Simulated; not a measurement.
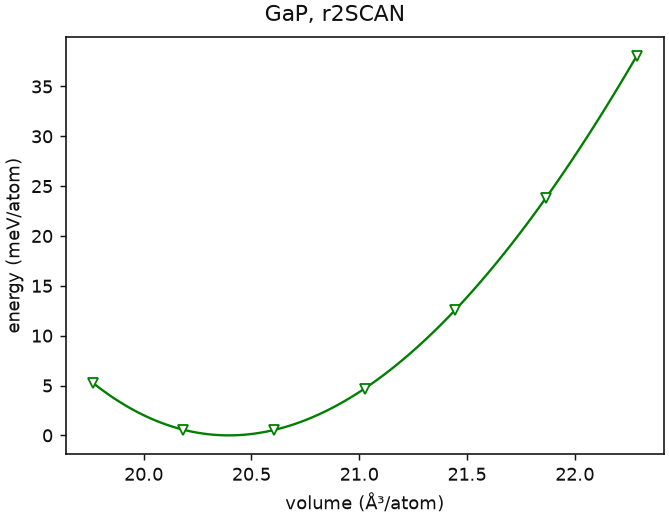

The plot gives the computed energy against volume for GaP, space group R-3m (No. 166).

Starting cell:
```
CELL_PARAMETERS angstrom
1.94302 1.12180 6.43081
-1.94302 1.12180 6.43081
0.00000 -2.24360 6.43081
ATOMIC_POSITIONS crystal
Ga 0.56463 0.56463 0.56463
Ga 0.43537 0.43537 0.43537
P 0.94261 0.94261 0.94261
P 0.05739 0.05739 0.05739
```

Method: all-electron LAPW DFT, no spin polarisation; energies at scaled volumes of the given cell, shape and fractions fixed, counted from the fit's minimum, third-order Birch-Murnaghan fit. Level: r2SCAN.

k mesh 8×8×8; occupations Fermi–Dirac; smearing width 0.05 eV; potentials all electron LAPW, scalar relativistic; program settings basis error eV/atom 0.002.

From this curve and the settings, what does the calculation give for the pressure at the same points?

The pressure falls from 2.76 GPa at volume 19.76 Å³/atom to −5.94 GPa at 22.29 Å³/atom, and changes sign near 20.40 Å³/atom.

```tsv
volume (Å³/atom)	pressure (GPa)
19.76	2.76
20.18	0.87
20.61	-0.81
21.03	-2.32
21.45	-3.67
21.87	-4.87
22.29	-5.94
```

Caveats: shape and atomic fractions are frozen while scaling, which makes layered, chain and framework solids too stiff.

A run of the r2SCAN equation of state behind this (4 atoms in its input) needed 4.9 min of wall time on 2 threads of AMD EPYC 7R43 (Zen 3). The host was shared with other jobs. The program was a development build.
